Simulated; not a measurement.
# Atoms in Lu₂Ti₂O₇

Lu₂Ti₂O₇ in the cubic space group Fd3̄m, a = 9.964 Å. This is the relaxed structure, by PBEsol.

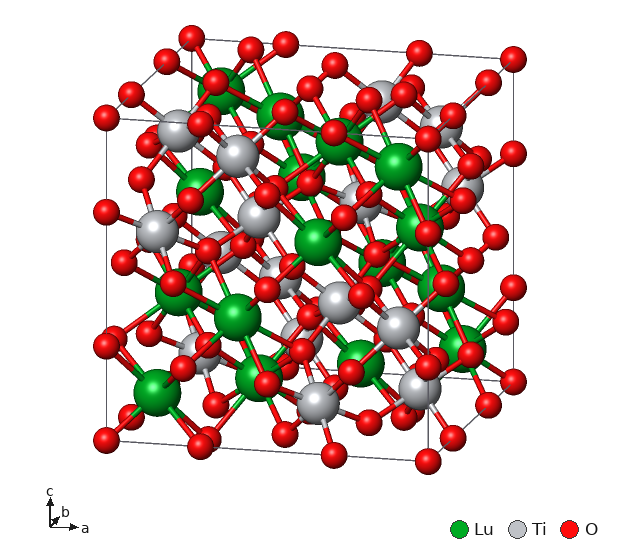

Thin lines mark the conventional cell. Atoms beyond the cell are drawn where they complete the neighbours of those inside.

**By how many O atoms is Lu surrounded, and in which shape?** Eight O, at the corners of a distorted cube, two at 2.16 Å and six at 2.43 Å.

**How many O atoms surround each Ti, and how are they arranged?** Six O, at the corners of a distorted octahedron, 1.94 Å away.

Cost of the run (cell relaxation, PBEsol, Lu2Ti2O7, 22 atoms, k-mesh 4×4×4, cutoff 420 eV): 4 s of wall time on 1 × NVIDIA GB200 (shared by up to 2 runs) with 16 threads of Arm Neoverse V2, shared host.
